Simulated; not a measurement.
# CH5AlN2: a spread of methods and bases

Aim: run CH5AlN2 under a spread of inputs, and see what each costs and gives.

Program: an electronic-structure code, Gaussian basis. Level of theory: the settings change from run to run. These are calculated values, not measurements.

## (1) The geometry

The structure was relaxed beforehand with PBE0-D4 in a triple-zeta def2 set.

SMILES `C=[N][AlH][NH2]`, 9 atoms, charge 0, spin multiplicity 1.

Atoms are counted from 1 here; the program's logs count them from 0.

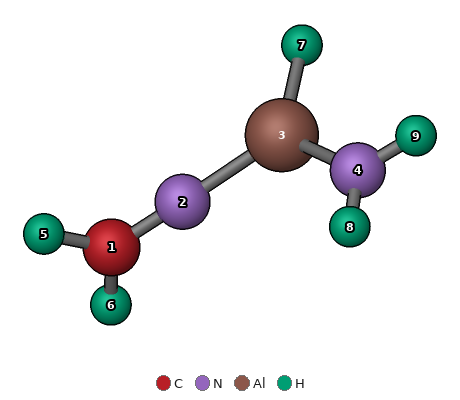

The geometry (carbon red, nitrogen purple, aluminium brown, hydrogen teal); atoms are numbered from 1 in the order of the file.

As a file:

| atom | x (Å) | y (Å) | z (Å) |
| --- | --- | --- | --- |
| C1 | -0.0610 | 2.0074 | -0.7909 |
| N2 | 0.2284 | 0.8912 | -0.3307 |
| Al3 | 0.6779 | -0.6701 | 0.3239 |
| N4 | -0.5823 | -1.8612 | 0.6592 |
| H5 | -0.2871 | 2.8762 | -0.1501 |
| H6 | -0.1132 | 2.2106 | -1.8738 |
| H7 | 2.1950 | -0.9900 | 0.6026 |
| H8 | -1.5690 | -1.7334 | 0.5085 |
| H9 | -0.4001 | -2.7772 | 1.0342 |

## (2) r2SCAN50/def2-mTZVPP

Options: D3(BJ) with three-body dispersion.

in.yaml

```yaml
crystal:
  periodic: [false, false, false]
  atoms:
    - {symbol: C, position_ang: [-0.060988, 2.007392, -0.790875]}
    - {symbol: N, position_ang: [0.228357, 0.891185, -0.330708]}
    - {symbol: Al, position_ang: [0.677888, -0.670063, 0.323902]}
    - {symbol: N, position_ang: [-0.582347, -1.861172, 0.659227]}
    - {symbol: H, position_ang: [-0.287068, 2.876243, -0.150080]}
    - {symbol: H, position_ang: [-0.113189, 2.210562, -1.873750]}
    - {symbol: H, position_ang: [2.194999, -0.989969, 0.602579]}
    - {symbol: H, position_ang: [-1.569037, -1.733394, 0.508512]}
    - {symbol: H, position_ang: [-0.400114, -2.777184, 1.034193]}
basis:
  gaussian: {orbitals: def2-mTZVPP}
hamiltonian: {xc: {name: r2SCAN50}, dispersion: d3bjatm}
output: {forces: true}
```

Run with:

```
> dft run in.yaml --threads 2 --pin off --events-out ev --progress --plain --max-ram 4352MiB
```

What it wrote:

```text
Functional definition: r2SCAN50
  name "r2SCAN50"
  cite "Bursch, Neugebauer, Ehlert & Grimme, J. Chem. Phys. 156, 134105 (2022) doi:10.1063/5.0086040"
  cite "Furness, Kaplan, Ning, Perdew & Sun, J. Phys. Chem. Lett. 11, 8208 (2020) doi:10.1021/acs.jpclett.0c02405"
  cite "Furness, Kaplan, Ning, Perdew & Sun, J. Phys. Chem. Lett. 11, 9248 (2020) doi:10.1021/acs.jpclett.0c03077"
  parent r2scan
  parameter a = 0.5
  parameter k0 = 0.174
  parameter k1 = 0.065
  parameter a1 = 4.9479
  exchange = (1 - a)*r2scan_x(k0 = k0, k1 = k1, a1 = a1) + a*exact_x
  correlation = r2scan_c
1043 factors; integrals over basis functions are off by at most 1.7e-3 eV
mean field evaluation 1: about -10685.2238 eV, gradient 6.5e1 eV
mean field evaluation 2: about -10682.4998 eV, gradient 7.1e1 eV
mean field evaluation 4: about -10693.2165 eV, gradient 3.9e0 eV
mean field evaluation 8: about -10693.2813 eV, gradient 1.5e-1 eV
mean field evaluation 16: about -10693.2814 eV, gradient 7.8e-5 eV
mean field -10693.28136516 eV, -392.9708420031 hartree, gradient 7.8e-5 eV, S^2 0.000000; 0 other end points of the search recorded, 0 dependent functions left out
the calculation of the forces begins
reference -10693.28137259 eV, -392.9708422761 hartree; 19, 19 occupied and 95, 95 virtual orbitals, 1043 factors
Total energy: -10693.33383093 eV, -392.9727700845 hartree
Atom 0 at    -0.060988     2.007392    -0.790875 Å, force     0.097374    -0.369224     0.153257 eV/Å
Atom 1 at     0.228357     0.891185    -0.330708 Å, force    -0.158601     0.586737    -0.242922 eV/Å
Atom 2 at     0.677888    -0.670063     0.323902 Å, force    -0.034474     0.003495    -0.005050 eV/Å
Atom 3 at    -0.582347    -1.861172     0.659227 Å, force    -0.146070    -0.153538     0.044592 eV/Å
Atom 4 at    -0.287068     2.876243    -0.150080 Å, force     0.078261    -0.298625    -0.186257 eV/Å
Atom 5 at    -0.113189     2.210562    -1.873750 Å, force     0.024585    -0.092808     0.347721 eV/Å
Atom 6 at     2.194999    -0.989969     0.602579 Å, force    -0.164716     0.027062    -0.027088 eV/Å
Atom 7 at    -1.569037    -1.733394     0.508512 Å, force     0.406316    -0.074699     0.070841 eV/Å
Atom 8 at    -0.400114    -2.777184     1.034193 Å, force    -0.102676     0.371602    -0.155094 eV/Å
Dipole moment:    -0.230811     0.089228    -0.056764 e Å
```

It took 3.7 s on 2 threads of Arm Neoverse V1, shared host.

Largest force 0.655 eV/Å, dipole 1.22 D.

## (3) PBE0-DH/cc-pVTZ

Options: atoms shaken by 0.15 Å.

in.yaml

```yaml
crystal:
  periodic: [false, false, false]
  atoms:
    - {symbol: C, position_ang: [0.035411, 2.186059, -0.681536]}
    - {symbol: N, position_ang: [0.245207, 0.909891, -0.172405]}
    - {symbol: Al, position_ang: [0.557773, -0.624204, 0.426025]}
    - {symbol: N, position_ang: [-0.616423, -1.731732, 0.507990]}
    - {symbol: H, position_ang: [-0.125828, 3.255210, 0.002811]}
    - {symbol: H, position_ang: [-0.406171, 2.224344, -1.470061]}
    - {symbol: H, position_ang: [2.481344, -0.830648, 0.733213]}
    - {symbol: H, position_ang: [-1.537650, -1.778001, 0.364901]}
    - {symbol: H, position_ang: [-0.208133, -2.889593, 0.848916]}
basis:
  gaussian: {orbitals: cc-pVTZ}
hamiltonian: {xc: {name: PBE0-DH}}
output: {forces: true}
```

The command is unchanged.

What it wrote:

```text
Functional definition: PBE0-DH
  name "PBE0-DH"
  cite "Brémond & Adamo, J. Chem. Phys. 135, 024106 (2011) doi:10.1063/1.3604569"
  cite "Perdew, Burke & Ernzerhof, Phys. Rev. Lett. 77, 3865 (1996) doi:10.1103/PhysRevLett.77.3865"
  parameter a = 1/2
  parameter c = 1/8
  exchange = (1 - a)*pbe_x + a*exact_x
  correlation = (1 - c)*pbe_c + c*(mp2_os + mp2_ss)
1120 factors; integrals over basis functions are off by at most 1.4e-3 eV
mean field evaluation 1: about -10673.0719 eV, gradient 6.7e1 eV
mean field evaluation 2: about -10673.1531 eV, gradient 6.7e1 eV
mean field evaluation 4: about -10681.5122 eV, gradient 1.4e1 eV
mean field evaluation 8: about -10681.9862 eV, gradient 1.2e0 eV
mean field evaluation 16: about -10681.9898 eV, gradient 1.1e-3 eV
mean field -10681.98976195 eV, -392.5558832389 hartree, gradient 4.5e-6 eV, S^2 0.000000; 0 other end points of the search recorded, 0 dependent functions left out
8 core orbitals not correlated: weight in the atoms' cores, before any rotation towards them, 1.000 or more for the frozen orbitals, at most 0.000 for the correlated occupied ones
reference -10681.98978595 eV, -392.5558841210 hartree; 11, 11 occupied and 175, 175 virtual orbitals, 1120 factors
second order -22.78324894 eV of doubles, -0.00000000 eV of singles
the calculation of the forces begins
Total energy: -10684.83769207 eV, -392.6605427405 hartree
Atom 0 at     0.035411     2.186059    -0.681536 Å, force     3.801139    -4.759231    14.150238 eV/Å
Atom 1 at     0.245207     0.909891    -0.172405 Å, force    -1.259352     9.632555    -3.256000 eV/Å
Atom 2 at     0.557773    -0.624204     0.426025 Å, force     6.838513     1.518073     0.545512 eV/Å
Atom 3 at    -0.616423    -1.731732     0.507990 Å, force     2.401971    -8.546123     2.609752 eV/Å
Atom 4 at    -0.125828     3.255210     0.002811 Å, force     1.153633    -3.264050    -1.627584 eV/Å
Atom 5 at    -0.406171     2.224344    -1.470061 Å, force    -4.367524     0.716292   -10.054099 eV/Å
Atom 6 at     2.481344    -0.830648     0.733213 Å, force    -2.593604    -0.048862    -0.310666 eV/Å
Atom 7 at    -1.537650    -1.778001     0.364901 Å, force    -3.969268    -0.349680    -0.592134 eV/Å
Atom 8 at    -0.208133    -2.889593     0.848916 Å, force    -2.005510     5.101025    -1.465020 eV/Å
Dipole moment:    -0.538995    -0.016562    -0.073563 e Å
```

It took 14 s on 2 threads of Arm Neoverse V1, shared host; peak memory 0.59 GiB.

Largest force 15.405 eV/Å, dipole 2.61 D.

## (4) SVWN5/def2-mTZVP

Options: atoms shaken by 0.03 Å, the search for lower states set to full.

in.yaml

```yaml
crystal:
  periodic: [false, false, false]
  atoms:
    - {symbol: C, position_ang: [-0.058411, 1.964575, -0.788688]}
    - {symbol: N, position_ang: [0.214166, 0.861687, -0.342497]}
    - {symbol: Al, position_ang: [0.685445, -0.669574, 0.291610]}
    - {symbol: N, position_ang: [-0.578356, -1.886051, 0.689660]}
    - {symbol: H, position_ang: [-0.303143, 2.884702, -0.163026]}
    - {symbol: H, position_ang: [-0.086534, 2.226526, -1.899629]}
    - {symbol: H, position_ang: [2.219551, -0.981739, 0.604779]}
    - {symbol: H, position_ang: [-1.632499, -1.730346, 0.543927]}
    - {symbol: H, position_ang: [-0.386182, -2.739504, 1.082976]}
basis:
  gaussian: {orbitals: def2-mTZVP}
hamiltonian: {xc: {name: SVWN5}}
scf: {lower_state_search: full}
output: {forces: true}
```

Launched as before.

What it wrote:

```text
Functional definition: SVWN5
  name "SVWN5"
  cite "Dirac, Proc. Camb. Phil. Soc. 26, 376 (1930) doi:10.1017/S0305004100016108"
  cite "Slater, Phys. Rev. 81, 385 (1951) doi:10.1103/PhysRev.81.385"
  cite "Vosko, Wilk & Nusair, Can. J. Phys. 58, 1200 (1980) doi:10.1139/p80-159"
  exchange = slater_x
  correlation = vwn5_c
911 factors; their error is unknown
mean field evaluation 1: about -10613.5533 eV, gradient 1.0e2 eV
mean field evaluation 2: about -10539.1495 eV, gradient 1.8e2 eV
mean field evaluation 4: about -10631.7754 eV, gradient 3.1e1 eV
mean field evaluation 8: about -10633.9197 eV, gradient 8.3e-2 eV
mean field evaluation 16: about -10633.8883 eV, gradient 4.5e-5 eV
mean field evaluation 32: about -10584.7795 eV, gradient 3.9e1 eV
mean field -10633.88832434 eV, -390.7881880111 hartree, gradient 4.5e-5 eV, S^2 0.000000; 2 other end points of the search recorded, 0 dependent functions left out
the calculation of the forces begins
reference -10633.88836885 eV, -390.7881896466 hartree; 19, 19 occupied and 75, 75 virtual orbitals, 911 factors
Total energy: -10633.88836885 eV, -390.7881896466 hartree
Atom 0 at    -0.058411     1.964575    -0.788688 Å, force    -0.520203     2.459113    -1.123242 eV/Å
Atom 1 at     0.214166     0.861687    -0.342497 Å, force     0.191412    -0.843563     0.359735 eV/Å
Atom 2 at     0.685445    -0.669574     0.291610 Å, force    -0.206657    -1.194972     0.589483 eV/Å
Atom 3 at    -0.578356    -1.886051     0.689660 Å, force    -2.007494     3.669074    -1.769767 eV/Å
Atom 4 at    -0.303143     2.884702    -0.163026 Å, force     0.122905    -0.574817    -0.063818 eV/Å
Atom 5 at    -0.086534     2.226526    -1.899629 Å, force     0.029190    -0.350810     0.504934 eV/Å
Atom 6 at     2.219551    -0.981739     0.604779 Å, force    -0.125304     0.046339    -0.075664 eV/Å
Atom 7 at    -1.632499    -1.730346     0.543927 Å, force     2.010001    -0.372052     0.303541 eV/Å
Atom 8 at    -0.386182    -2.739504     1.082976 Å, force     0.506151    -2.838311     1.274798 eV/Å
Dipole moment:    -0.246078     0.084552    -0.061316 e Å
```

Run time: 1.2 s. Hardware: 2 threads of Arm Neoverse V1, shared host.

Largest force 4.541 eV/Å, dipole 1.28 D.

## (5) rPW86-PBE/ANO-RCC-VTZP

Set apart from the defaults: density fitting with cc-pVTZ-jkfit, D4 dispersion.

in.yaml

```yaml
crystal:
  periodic: [false, false, false]
  atoms:
    - {symbol: C, position_ang: [-0.060988, 2.007392, -0.790875]}
    - {symbol: N, position_ang: [0.228357, 0.891185, -0.330708]}
    - {symbol: Al, position_ang: [0.677888, -0.670063, 0.323902]}
    - {symbol: N, position_ang: [-0.582347, -1.861172, 0.659227]}
    - {symbol: H, position_ang: [-0.287068, 2.876243, -0.150080]}
    - {symbol: H, position_ang: [-0.113189, 2.210562, -1.873750]}
    - {symbol: H, position_ang: [2.194999, -0.989969, 0.602579]}
    - {symbol: H, position_ang: [-1.569037, -1.733394, 0.508512]}
    - {symbol: H, position_ang: [-0.400114, -2.777184, 1.034193]}
basis:
  gaussian: {orbitals: ANO-RCC-VTZP, fitting: {mean_field: cc-pVTZ-jkfit}}
hamiltonian: {xc: {name: rPW86-PBE}, dispersion: d4}
output: {forces: true}
```

Launched as before.

What it wrote:

```text
Functional definition: rPW86-PBE
  name "rPW86-PBE"
  cite "Murray, Lee & Langreth, J. Chem. Theory Comput. 5, 2754 (2009) doi:10.1021/ct900365q"
  cite "Perdew, Burke & Ernzerhof, Phys. Rev. Lett. 77, 3865 (1996) doi:10.1103/PhysRevLett.77.3865"
  parent pbe
  exchange = rpw86_x
  correlation = pbe_c
508 factors; integrals over basis functions are off by at most 1.2e0 eV
mean field evaluation 1: about -10708.1363 eV, gradient 1.0e2 eV
mean field evaluation 2: about -10602.5173 eV, gradient 1.9e2 eV
mean field evaluation 4: about -10725.2288 eV, gradient 4.2e1 eV
mean field evaluation 8: about -10728.8155 eV, gradient 2.2e-1 eV
mean field evaluation 16: about -10728.8151 eV, gradient 2.5e-5 eV
mean field -10728.81506621 eV, -394.2766814313 hartree, gradient 2.5e-5 eV, S^2 0.000000; 0 other end points of the search recorded, 0 dependent functions left out
the calculation of the forces begins
reference -10728.81522203 eV, -394.2766871573 hartree; 19, 19 occupied and 175, 175 virtual orbitals, 508 factors
Total energy: -10728.97798735 eV, -394.2826686728 hartree
Relativity: scalar
Atom 0 at    -0.060988     2.007392    -0.790875 Å, force    -0.146337     0.563660    -0.232420 eV/Å
Atom 1 at     0.228357     0.891185    -0.330708 Å, force     0.073875    -0.344138     0.139268 eV/Å
Atom 2 at     0.677888    -0.670063     0.323902 Å, force     0.462716    -0.076952     0.077080 eV/Å
Atom 3 at    -0.582347    -1.861172     0.659227 Å, force    -0.094557    -0.081632     0.022126 eV/Å
Atom 4 at    -0.287068     2.876243    -0.150080 Å, force    -0.028111     0.111972     0.046187 eV/Å
Atom 5 at    -0.113189     2.210562    -1.873750 Å, force    -0.011757     0.050056    -0.112926 eV/Å
Atom 6 at     2.194999    -0.989969     0.602579 Å, force    -0.019491     0.004571    -0.003788 eV/Å
Atom 7 at    -1.569037    -1.733394     0.508512 Å, force    -0.253109     0.002599    -0.026712 eV/Å
Atom 8 at    -0.400114    -2.777184     1.034193 Å, force     0.016770    -0.230136     0.091184 eV/Å
Dipole moment:    -0.236009     0.069963    -0.050045 e Å
```

It took 11 s on 2 threads of Arm Neoverse V1, shared host.

Largest force 0.627 eV/Å, dipole 1.21 D.

## (6) SVWN5/pcseg-2

Set apart from the defaults: atoms shaken by 0.08 Å, high accuracy.

in.yaml

```yaml
crystal:
  periodic: [false, false, false]
  atoms:
    - {symbol: C, position_ang: [-0.107273, 1.975815, -0.747867]}
    - {symbol: N, position_ang: [0.247244, 0.951092, -0.367859]}
    - {symbol: Al, position_ang: [0.562537, -0.662140, 0.394466]}
    - {symbol: N, position_ang: [-0.535178, -1.915852, 0.586493]}
    - {symbol: H, position_ang: [-0.223184, 2.933656, -0.204709]}
    - {symbol: H, position_ang: [-0.006760, 2.319019, -1.808076]}
    - {symbol: H, position_ang: [2.186450, -1.020311, 0.609436]}
    - {symbol: H, position_ang: [-1.372140, -1.572037, 0.543399]}
    - {symbol: H, position_ang: [-0.243320, -2.860980, 0.989525]}
basis:
  gaussian: {orbitals: pcseg-2}
hamiltonian: {xc: {name: SVWN5}}
accuracy: high
output: {forces: true}
```

Launched as before.

What it wrote:

```text
Functional definition: SVWN5
  name "SVWN5"
  cite "Dirac, Proc. Camb. Phil. Soc. 26, 376 (1930) doi:10.1017/S0305004100016108"
  cite "Slater, Phys. Rev. 81, 385 (1951) doi:10.1103/PhysRev.81.385"
  cite "Vosko, Wilk & Nusair, Can. J. Phys. 58, 1200 (1980) doi:10.1139/p80-159"
  exchange = slater_x
  correlation = vwn5_c
3479 factors; integrals over basis functions are off by at most 5.8e-8 eV
mean field evaluation 1: about -10610.1431 eV, gradient 1.1e2 eV
mean field evaluation 2: about -10520.4265 eV, gradient 1.9e2 eV
mean field evaluation 4: about -10630.5924 eV, gradient 3.8e1 eV
mean field evaluation 8: about -10633.4888 eV, gradient 1.1e-1 eV
mean field evaluation 16: about -10633.4820 eV, gradient 2.5e-5 eV
mean field -10633.48197794 eV, -390.7732550564 hartree, gradient 1.3e-8 eV, S^2 0.000000; 0 other end points of the search recorded, 0 dependent functions left out
the calculation of the forces begins
reference -10633.48198275 eV, -390.7732552331 hartree; 19, 19 occupied and 175, 175 virtual orbitals, 3479 factors
Total energy: -10633.48198275 eV, -390.7732552331 hartree
Atom 0 at    -0.107273     1.975815    -0.747867 Å, force    -0.950810     9.034926    -3.821641 eV/Å
Atom 1 at     0.247244     0.951092    -0.367859 Å, force     1.879628    -9.845108     4.013433 eV/Å
Atom 2 at     0.562537    -0.662140     0.394466 Å, force     3.679753     2.442756    -0.895603 eV/Å
Atom 3 at    -0.535178    -1.915852     0.586493 Å, force     5.882409    -4.535627     1.050810 eV/Å
Atom 4 at    -0.223184     2.933656    -0.204709 Å, force    -0.683341     0.076574     1.107314 eV/Å
Atom 5 at    -0.006760     2.319019    -1.808076 Å, force    -0.452641    -0.469652    -0.689309 eV/Å
Atom 6 at     2.186450    -1.020311     0.609436 Å, force    -0.923613     0.312996    -0.044486 eV/Å
Atom 7 at    -1.372140    -1.572037     0.543399 Å, force    -7.127094     1.166175     0.016434 eV/Å
Atom 8 at    -0.243320    -2.860980     0.989525 Å, force    -1.304289     1.816960    -0.736953 eV/Å
Dipole moment:    -0.353284    -0.001350     0.123682 e Å
```

Run time: 13 s. Hardware: 2 threads of Arm Neoverse V1, shared host; peak memory 0.8 GiB.

Largest force 10.797 eV/Å, dipole 1.80 D.

## (7) wPBEh/cc-pVDZ

Options: a grid of angular degree 23, high accuracy.

in.yaml

```yaml
crystal:
  periodic: [false, false, false]
  atoms:
    - {symbol: C, position_ang: [-0.060988, 2.007392, -0.790875]}
    - {symbol: N, position_ang: [0.228357, 0.891185, -0.330708]}
    - {symbol: Al, position_ang: [0.677888, -0.670063, 0.323902]}
    - {symbol: N, position_ang: [-0.582347, -1.861172, 0.659227]}
    - {symbol: H, position_ang: [-0.287068, 2.876243, -0.150080]}
    - {symbol: H, position_ang: [-0.113189, 2.210562, -1.873750]}
    - {symbol: H, position_ang: [2.194999, -0.989969, 0.602579]}
    - {symbol: H, position_ang: [-1.569037, -1.733394, 0.508512]}
    - {symbol: H, position_ang: [-0.400114, -2.777184, 1.034193]}
basis:
  gaussian: {orbitals: cc-pVDZ, final_grid: {core_spheres: 8, valence_spheres: 7, degree: 23}}
hamiltonian: {xc: {name: wPBEh}}
accuracy: high
output: {forces: true}
```

Same command.

What it wrote:

```text
Functional definition: wPBEh
  name "wPBEh"
  cite "Heyd, Scuseria & Ernzerhof, J. Chem. Phys. 118, 8207 (2003) doi:10.1063/1.1564060"
  cite "Krukau, Vydrov, Izmaylov & Scuseria, J. Chem. Phys. 125, 224106 (2006) doi:10.1063/1.2404663"
  cite "Heyd & Scuseria, J. Chem. Phys. 120, 7274 (2004) doi:10.1063/1.1668634"
  cite "Ernzerhof & Perdew, J. Chem. Phys. 109, 3313 (1998) doi:10.1063/1.476928"
  cite "Perdew, Burke & Ernzerhof, Phys. Rev. Lett. 77, 3865 (1996) doi:10.1103/PhysRevLett.77.3865"
  parent pbe
  parameter a = 0.25
  parameter omega = 0.11/bohr
  exchange = wpbe_x - a*pbe_x_sr(omega) + a*exact_x_sr(omega)
  correlation = pbe_c
1965 factors; integrals over basis functions are off by at most 3.7e-9 eV
106 factors; integrals over basis functions are off by at most 1.9e-9 eV
mean field evaluation 1: about -10677.7547 eV, gradient 7.2e1 eV
mean field evaluation 2: about -10656.6192 eV, gradient 1.1e2 eV
mean field evaluation 4: about -10688.3941 eV, gradient 9.3e0 eV
mean field evaluation 8: about -10688.7686 eV, gradient 1.1e0 eV
mean field evaluation 16: about -10688.7718 eV, gradient 3.3e-5 eV
mean field -10688.77180426 eV, -392.8051186969 hartree, gradient 2.0e-8 eV, S^2 0.000000; 0 other end points of the search recorded, 0 dependent functions left out
the calculation of the forces begins
reference -10688.77180747 eV, -392.8051188147 hartree; 19, 19 occupied and 66, 66 virtual orbitals, 1965 factors
Total energy: -10688.77180747 eV, -392.8051188147 hartree
Atom 0 at    -0.060988     2.007392    -0.790875 Å, force    -0.075146     0.305075    -0.124982 eV/Å
Atom 1 at     0.228357     0.891185    -0.330708 Å, force    -0.002964    -0.041805     0.013305 eV/Å
Atom 2 at     0.677888    -0.670063     0.323902 Å, force     0.419762    -0.242176     0.137226 eV/Å
Atom 3 at    -0.582347    -1.861172     0.659227 Å, force    -0.059967    -0.046029     0.012022 eV/Å
Atom 4 at    -0.287068     2.876243    -0.150080 Å, force    -0.065681     0.254057     0.156832 eV/Å
Atom 5 at    -0.113189     2.210562    -1.873750 Å, force    -0.019853     0.079229    -0.294289 eV/Å
Atom 6 at     2.194999    -0.989969     0.602579 Å, force     0.111525    -0.011980     0.016027 eV/Å
Atom 7 at    -1.569037    -1.733394     0.508512 Å, force    -0.343288     0.012891    -0.040005 eV/Å
Atom 8 at    -0.400114    -2.777184     1.034193 Å, force     0.035611    -0.309263     0.123863 eV/Å
Dipole moment:    -0.267906     0.038037    -0.040821 e Å
```

Run time: 3.1 s. Hardware: 2 threads of Arm Neoverse V1, shared host.

Largest force 0.504 eV/Å, dipole 1.31 D.

## (8) PBE0-DH/def2-SVP

Set apart from the defaults: the search for lower states set to full.

Changes to in.yaml since step 7:

```diff
@@ -13,5 +13,4 @@
 basis:
-  gaussian: {orbitals: cc-pVDZ, final_grid: {core_spheres: 8, valence_spheres: 7, degree: 23}}
-hamiltonian: {xc: {name: wPBEh}}
-accuracy: high
-output: {forces: true}
+  gaussian: {orbitals: def2-SVP}
+hamiltonian: {xc: {name: PBE0-DH}}
+scf: {lower_state_search: full}
```

Same command.

What it wrote:

```text
Functional definition: PBE0-DH
  name "PBE0-DH"
  cite "Brémond & Adamo, J. Chem. Phys. 135, 024106 (2011) doi:10.1063/1.3604569"
  cite "Perdew, Burke & Ernzerhof, Phys. Rev. Lett. 77, 3865 (1996) doi:10.1103/PhysRevLett.77.3865"
  parameter a = 1/2
  parameter c = 1/8
  exchange = (1 - a)*pbe_x + a*exact_x
  correlation = (1 - c)*pbe_c + c*(mp2_os + mp2_ss)
851 factors; integrals over basis functions are off by at most 1.1e-3 eV
mean field evaluation 1: about -10672.5500 eV, gradient 5.7e1 eV
mean field evaluation 2: about -10672.8927 eV, gradient 5.7e1 eV
mean field evaluation 4: about -10679.5730 eV, gradient 6.2e0 eV
mean field evaluation 8: about -10679.6818 eV, gradient 6.0e-1 eV
mean field evaluation 16: about -10679.6827 eV, gradient 4.9e-5 eV
mean field -10679.68273026 eV, -392.4711013882 hartree, gradient 9.2e-6 eV, S^2 0.000000; 0 other end points of the search recorded, 0 dependent functions left out
8 core orbitals not correlated: weight in the atoms' cores, before any rotation towards them, 1.000 or more for the frozen orbitals, at most 0.000 for the correlated occupied ones
reference -10679.68274950 eV, -392.4711020951 hartree; 11, 11 occupied and 66, 66 virtual orbitals, 851 factors
second order -17.79270514 eV of doubles, -0.00000000 eV of singles
Total energy: -10681.90683764 eV, -392.5528358268 hartree
```

It took 1.9 s on 2 threads of Arm Neoverse V1, shared host.

(Part 1 of 2 ends here.)
